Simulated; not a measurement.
## Run report: C₂HF₃, geometry relaxation

- system: C₂HF₃
- method: RKS PBE0-D4/def2-TZVP

Figures and captions count atoms from 1; the log counts them from 0 in places.

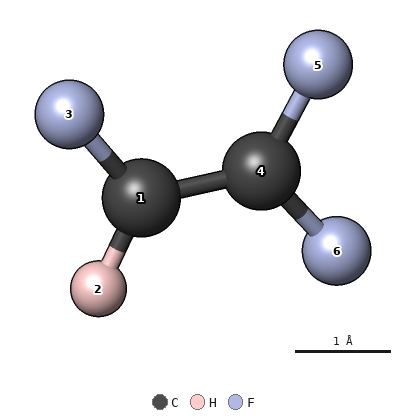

*The structure as given in the input (ball-and-stick view, seen at a tilt; atoms are numbered from 1 in the order of the input).*

**Summary**

| quantity | value |
| --- | --- |
| outcome | converged |
| total energy | −10233.7237 eV |
| mean-field energy | −10233.6586 eV |
| dispersion energy | −0.0651 eV |
| SCF solution under orbital rotations | stable |
| largest force (length of the vector) at the end | 0.003 eV/Å |
| dipole moment | 1.22 D |
| hardware | 4 threads of Arm Neoverse V1, 23 GiB of memory available, shared host |
| wall time | 10 s (CPU time 36 s) |
| peak memory | 0.44 GiB |

**The input**
```yaml
crystal:
  periodic: [false, false, false]
  atoms:
    - {symbol: C, position_ang: [0.424931, -0.649321, -0.437381]}
    - {symbol: H, position_ang: [-0.182363, -0.923875, -1.288248]}
    - {symbol: F, position_ang: [0.917761, -1.648058, 0.290279]}
    - {symbol: C, position_ang: [0.734169, 0.609159, -0.152141]}
    - {symbol: F, position_ang: [1.498180, 0.982560, 0.834946]}
    - {symbol: F, position_ang: [0.297526, 1.622279, -0.852908]}
basis:
  gaussian: {orbitals: def2-TZVP}
hamiltonian: {xc: pbe0, dispersion: d4}
relax: {f_tol: 0.005, max_steps: 200}
```

Command:
```bash
dft run in.yaml --threads 4 --pin off --events-out ev --progress --plain --max-ram 9574MiB
```

**The program's output**
```
Functional definition: PBE0
  name "PBE0"
  cite "Adamo & Barone, J. Chem. Phys. 110, 6158 (1999) doi:10.1063/1.478522"
  cite "Perdew, Burke & Ernzerhof, Phys. Rev. Lett. 77, 3865 (1996) doi:10.1103/PhysRevLett.77.3865"
  parent pbe
  parameter a = 0.25
  parameter kappa = 0.804
  parameter beta = 0.06672455060314922
  exchange = (1 - a)*pbe_x(kappa = kappa, mu = beta*pi^2/3) + a*exact_x
  correlation = pbe_c(beta = beta)
872 factors; their error is unknown
mean field evaluation 1: about -10231.4271 eV, gradient 3.6e1 eV
mean field evaluation 2: about -10230.9792 eV, gradient 3.8e1 eV
mean field evaluation 4: about -10233.6159 eV, gradient 1.8e0 eV
mean field evaluation 8: about -10233.6187 eV, gradient 2.1e-2 eV
mean field evaluation 16: about -10233.6536 eV, gradient 6.3e-5 eV
mean field -10233.65355005 eV, -376.0798313448 hartree, gradient 6.3e-5 eV, S^2 0.000000; 0 other end points of the search recorded, 0 dependent functions left out
the calculation of the forces begins
reference -10233.65356809 eV, -376.0798320076 hartree; 20, 20 occupied and 141, 141 virtual orbitals, 872 factors
relax step   1: F+E_penalty+E_count = -10233.71867031 eV  Δ(F+E_penalty+E_count) = +0.000e0 eV  max|allowed force component| = 6.723e-1 eV/Å  Δτ_max = 0.0000 Å  (27 SCF iters, accepted)
these checks for a lower state are left out or cut short: starts, cluster_reference, orbital_swaps, neighbouring_geometries, increment
872 factors; their error is unknown
mean field -10233.65709329 eV, -376.0799615565 hartree, gradient 7.4e-6 eV, S^2 0.000000; 0 other end points of the search recorded, 0 dependent functions left out
the calculation of the forces begins
reference -10233.65711130 eV, -376.0799622184 hartree; 20, 20 occupied and 141, 141 virtual orbitals, 872 factors
relax step   2: F+E_penalty+E_count = -10233.72220689 eV  Δ(F+E_penalty+E_count) = -3.537e-3 eV  max|allowed force component| = 2.436e-1 eV/Å  Δτ_max = 0.0266 Å  (31 SCF iters, accepted)
these checks for a lower state are left out or cut short: starts, cluster_reference, orbital_swaps, neighbouring_geometries, increment
872 factors; their error is unknown
mean field -10233.65843773 eV, -376.0800109639 hartree, gradient 7.0e-6 eV, S^2 0.000000; 0 other end points of the search recorded, 0 dependent functions left out
the calculation of the forces begins
reference -10233.65845573 eV, -376.0800116253 hartree; 20, 20 occupied and 141, 141 virtual orbitals, 872 factors
relax step   3: F+E_penalty+E_count = -10233.72354638 eV  Δ(F+E_penalty+E_count) = -1.339e-3 eV  max|allowed force component| = 9.165e-2 eV/Å  Δτ_max = 0.0086 Å  (32 SCF iters, accepted)
these checks for a lower state are left out or cut short: starts, cluster_reference, orbital_swaps, neighbouring_geometries, increment
872 factors; their error is unknown
mean field evaluation 32: about -10233.6258 eV, gradient 4.4e-1 eV
mean field -10233.65848476 eV, -376.0800126922 hartree, gradient 7.0e-6 eV, S^2 0.000000; 0 other end points of the search recorded, 0 dependent functions left out
the calculation of the forces begins
reference -10233.65850276 eV, -376.0800133536 hartree; 20, 20 occupied and 141, 141 virtual orbitals, 872 factors
relax step   4: F+E_penalty+E_count = -10233.72358866 eV  Δ(F+E_penalty+E_count) = -4.229e-5 eV  max|allowed force component| = 4.678e-2 eV/Å  Δτ_max = 0.0020 Å  (33 SCF iters, accepted)
these checks for a lower state are left out or cut short: starts, cluster_reference, orbital_swaps, neighbouring_geometries, increment
872 factors; their error is unknown
mean field -10233.65854772 eV, -376.0800150059 hartree, gradient 7.0e-6 eV, S^2 0.000000; 0 other end points of the search recorded, 0 dependent functions left out
the calculation of the forces begins
reference -10233.65856571 eV, -376.0800156671 hartree; 20, 20 occupied and 141, 141 virtual orbitals, 872 factors
relax step   5: F+E_penalty+E_count = -10233.72364739 eV  Δ(F+E_penalty+E_count) = -5.873e-5 eV  max|allowed force component| = 6.613e-3 eV/Å  Δτ_max = 0.0012 Å  (33 SCF iters, accepted)
these checks for a lower state are left out or cut short: starts, cluster_reference, orbital_swaps, neighbouring_geometries, increment
872 factors; their error is unknown
mean field -10233.65855075 eV, -376.0800151173 hartree, gradient 7.0e-6 eV, S^2 0.000000; 0 other end points of the search recorded, 0 dependent functions left out
the calculation of the forces begins
reference -10233.65856875 eV, -376.0800157785 hartree; 20, 20 occupied and 141, 141 virtual orbitals, 872 factors
relax step   6: F+E_penalty+E_count = -10233.72364989 eV  Δ(F+E_penalty+E_count) = -2.501e-6 eV  max|allowed force component| = 2.488e-3 eV/Å  Δτ_max = 0.0005 Å  (33 SCF iters, accepted)
872 factors; their error is unknown
mean field evaluation 64: about -10233.6257 eV, gradient 6.3e-1 eV
```

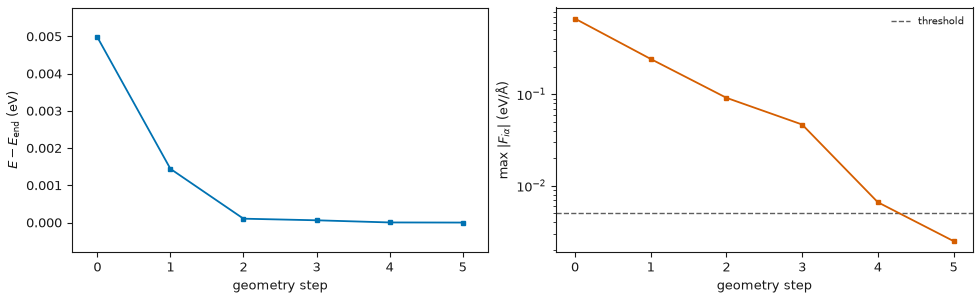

*Progress of the relaxation, step by step (the first geometry is step 0 here and step 1 in the log).*

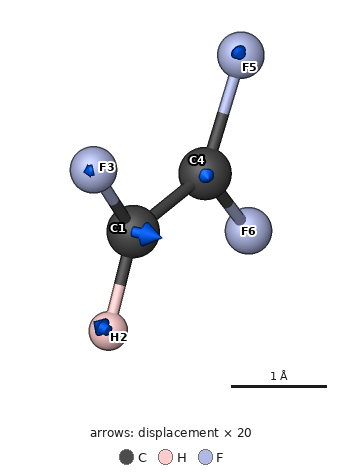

*The starting structure with the displacements as blue arrows, magnified 20 times (ball-and-stick view, seen at a tilt). The two geometries are laid on each other by the best rigid fit.*

Over 5 geometry steps the energy falls by 0.005 eV. Largest force component: 0.67 eV/Å at the start, 0.0025 eV/Å at the end. C1 moves most after the best rigid fit: 0.018 Å. By element the largest moves are C 0.018 Å, H 0.011 Å, F 0.008 Å. Among the contacts that change: C1–C4 1.327 → 1.320 Å, C4–F6 1.307 → 1.312 Å, C4–F5 1.303 → 1.308 Å. (Atoms are counted from 1 in the order of the input.)

```
mean field -10233.65855075 eV, -376.0800151173 hartree, gradient 7.0e-6 eV, S^2 0.000000; 1 other end points of the search recorded, 0 dependent functions left out
the calculation of the forces begins
reference -10233.65856875 eV, -376.0800157785 hartree; 20, 20 occupied and 141, 141 virtual orbitals, 872 factors
Total energy: -10233.72366788 eV, -376.0824081277 hartree
Atom 0 at     0.439607    -0.648450    -0.447043 Å, force     0.001766    -0.000089     0.002488 eV/Å
Atom 1 at    -0.189999    -0.921793    -1.280290 Å, force    -0.000450     0.000493    -0.000680 eV/Å
Atom 2 at     0.913230    -1.651166     0.291306 Å, force    -0.000469    -0.000980    -0.000561 eV/Å
Atom 3 at     0.737951     0.604221    -0.155849 Å, force     0.000834    -0.000645     0.001116 eV/Å
Atom 4 at     1.494299     0.986288     0.840186 Å, force    -0.001016    -0.000324    -0.001337 eV/Å
Atom 5 at     0.295116     1.623644    -0.853762 Å, force    -0.000664     0.001546    -0.001025 eV/Å
Dipole moment:    -0.150629    -0.022569    -0.203301 e Å
```

**Trajectory as extended XYZ (Å, eV, eV/Å), 6 frames, from step=1 to step=6**
```
6
Properties=species:S:1:pos:R:3:forces:R:3 step=1 energy=-10233.71867
C     0.4249   -0.6493   -0.4374    0.1722   0.4149  -0.0843
H    -0.1824   -0.9239   -1.2882   -0.0329   0.0044   0.0801
F     0.9178   -1.6481    0.2903   -0.0246  -0.0776   0.0691
C     0.7342    0.6092   -0.1521   -0.1389  -0.6723  -0.1521
F     1.4982    0.9826    0.8349    0.1094   0.1120   0.1815
F     0.2975    1.6223   -0.8529   -0.0853   0.2187  -0.0942
6
Properties=species:S:1:pos:R:3:forces:R:3 step=2 energy=-10233.72221
C     0.4467   -0.6492   -0.4526   -0.0519   0.1219   0.0255
H    -0.1950   -0.9220   -1.2784    0.0567  -0.0001   0.0125
F     0.9111   -1.6488    0.2952    0.0266  -0.0203  -0.0225
C     0.7446    0.6056   -0.1609   -0.1207  -0.2436   0.0127
F     1.4905    0.9837    0.8421    0.0785   0.0527   0.0381
F     0.2922    1.6234   -0.8508    0.0108   0.0894  -0.0664
6
Properties=species:S:1:pos:R:3:forces:R:3 step=3 energy=-10233.72355
C     0.4405   -0.6484   -0.4480   -0.0160   0.0369   0.0015
H    -0.1908   -0.9220   -1.2807    0.0177  -0.0016   0.0172
F     0.9138   -1.6495    0.2928   -0.0021  -0.0059  -0.0112
C     0.7375    0.6050   -0.1561   -0.0049  -0.0916  -0.0145
F     1.4943    0.9839    0.8403    0.0081   0.0301   0.0127
F     0.2949    1.6238   -0.8538   -0.0028   0.0321  -0.0058
6
Properties=species:S:1:pos:R:3:forces:R:3 step=4 energy=-10233.72359
C     0.4402   -0.6489   -0.4479   -0.0133   0.0291  -0.0002
H    -0.1908   -0.9223   -1.2807    0.0139  -0.0017   0.0131
F     0.9137   -1.6503    0.2924   -0.0016  -0.0061  -0.0079
C     0.7375    0.6043   -0.1562    0.0012  -0.0468  -0.0064
F     1.4937    0.9856    0.8395    0.0186   0.0053   0.0278
F     0.2959    1.6243   -0.8527   -0.0188   0.0202  -0.0264
6
Properties=species:S:1:pos:R:3:forces:R:3 step=5 energy=-10233.72365
C     0.4396   -0.6485   -0.4470   -0.0047   0.0028  -0.0066
H    -0.1900   -0.9221   -1.2803    0.0012   0.0017   0.0015
F     0.9133   -1.6509    0.2914    0.0016  -0.0042   0.0025
C     0.7378    0.6043   -0.1560    0.0017   0.0016   0.0023
F     1.4942    0.9859    0.8401    0.0006   0.0022   0.0005
F     0.2952    1.6241   -0.8536   -0.0004  -0.0041  -0.0002
6
Properties=species:S:1:pos:R:3:forces:R:3 step=6 energy=-10233.72365
C     0.4396   -0.6484   -0.4470    0.0018  -0.0001   0.0025
H    -0.1900   -0.9218   -1.2803   -0.0004   0.0005  -0.0007
F     0.9132   -1.6512    0.2913   -0.0005  -0.0010  -0.0006
C     0.7380    0.6042   -0.1558    0.0008  -0.0006   0.0011
F     1.4943    0.9863    0.8402   -0.0010  -0.0003  -0.0013
F     0.2951    1.6236   -0.8538   -0.0007   0.0015  -0.0010
```

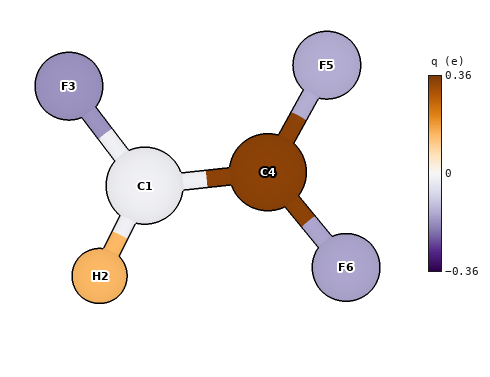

*Mulliken charges, as the colour of each atom (ball-and-stick view, seen at a tilt; atoms are numbered from 1 in the order of the input; Mulliken charges depend strongly on the basis).*

By element: C −0.02 to +0.34, H +0.14 and F −0.17 to −0.14 e.
